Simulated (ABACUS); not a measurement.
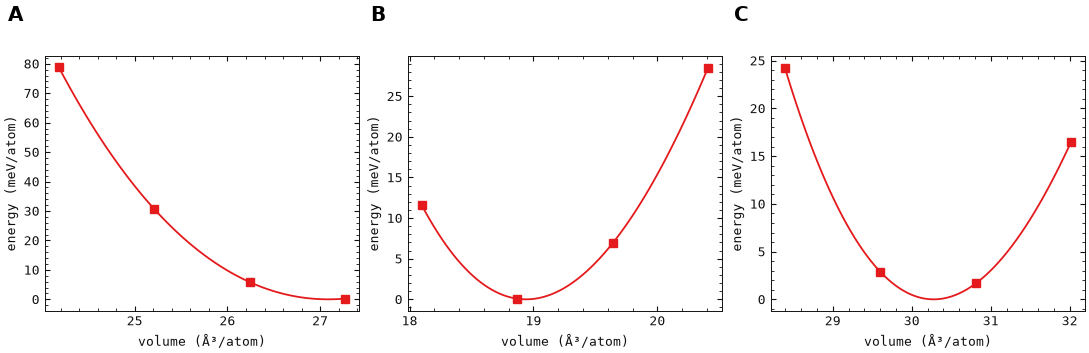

Each panel shows the energy against volume for one of these solids: HfIn₄SiO₆, P1 (No. 1); Sb, R-3m (No. 166); SnSe₂, P-3m1 (No. 164).

Computed with ABACUS 3.10.1: DFT in plane waves or numerical atomic orbitals with pseudopotentials, no spin polarisation; energies at scaled volumes of the given cell, shape and fractions fixed, counted from the fit's minimum, third-order Birch-Murnaghan fit. Level: r2SCAN.

Q: Which panel belongs to which solid?

A: A is SnSe₂ (energy from 0.25 meV/atom to 78.74 meV/atom, V0 27.09 Å³/atom, B0 67 GPa); B is HfIn₄SiO₆ (energy from 0.08 meV/atom to 28.53 meV/atom, V0 18.94 Å³/atom, B0 91.5 GPa); C is Sb (energy from 1.66 meV/atom to 24.25 meV/atom, V0 30.28 Å³/atom, B0 58.7 GPa).

For HfIn₄SiO₆, limits of the calculation: coarse k mesh; home made orbitals; shape and atomic fractions are frozen while scaling, which makes layered, chain and framework solids too stiff.

For Sb, limits of the calculation: shape and atomic fractions are frozen while scaling, which makes layered, chain and framework solids too stiff.

For SnSe₂, limits of the calculation: shape and atomic fractions are frozen while scaling, which makes layered, chain and framework solids too stiff.

Cost: 15 timed runs behind this (r2SCAN equation of state; inputs of 2 to 12 atoms) took 10 s to 9.3 min of wall time each (median 45 s), on 4 MPI ranks of various AMD EPYC and Intel Xeon processors. Launch command: `OMP_NUM_THREADS=1 mpirun -np 4 abacus > log`. The hosts were shared with other jobs.
